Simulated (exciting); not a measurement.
Two BSE runs for the Mg K edge of MgBr2, space group P-3m1. Run A: exciting, all-electron LAPW+lo, LDA, exchange and screened direct term (singlet BSE), 5×5×2 shifted k points, 28 conduction bands, |G+q| up to 3 bohr⁻¹, full RPA screening with nempty = 55, Lorentzian half width 0.45 eV. Run B has a fault in its input.

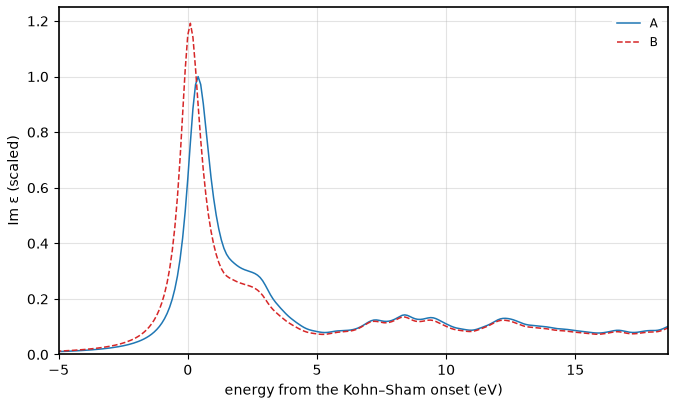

Energy from the Kohn–Sham onset, core level to the lowest empty state found on the meshes used; one zero for both, scaled to A's maximum.

The database entry behind the starting cell has ideal inner coordinates that were not refined, so it need not match the best structure at ambient conditions.

Question: What most likely went wrong in run B?

Far too few empty states in the screening (empty states in the screening from 55 to 8). Against run A the r.m.s. difference is 37 %. Moving the earlier curve by -0.3 eV leaves 13 %. The highest maximum lies at 0.1 eV (1.19), against 0.4 eV (1.00). The first bright state moves from 0.20 to 0.04 eV. Too few states underscreen, so the attraction is too strong. Other settings could leave a like mark; this is the change that was made.

Wall times in the study that this comes from, which may hold more runs than are used here (exciting, LDA, LAPW, MgBr2, 3 atoms, k-mesh 5×5×2), all on 4 MPI ranks of Arm Neoverse V2, shared host:

| run | empty bands | runs | wall time |
| --- | --- | --- | --- |
| SCF | – | 2 | 16 to 18 s each |
| core-level BSE | 28 | 1 | 9.8 min |
| core-level BSE, from stored matrix elements (altered settings) | 28 | 1 | 3 min |

Each time is that of one step. Some steps read the files of earlier runs, which need not all be listed here.

[Hosts, paths, dates, database ids (printed as entryN), source tags and the programs' standing remarks are cut or masked in the printed files.]
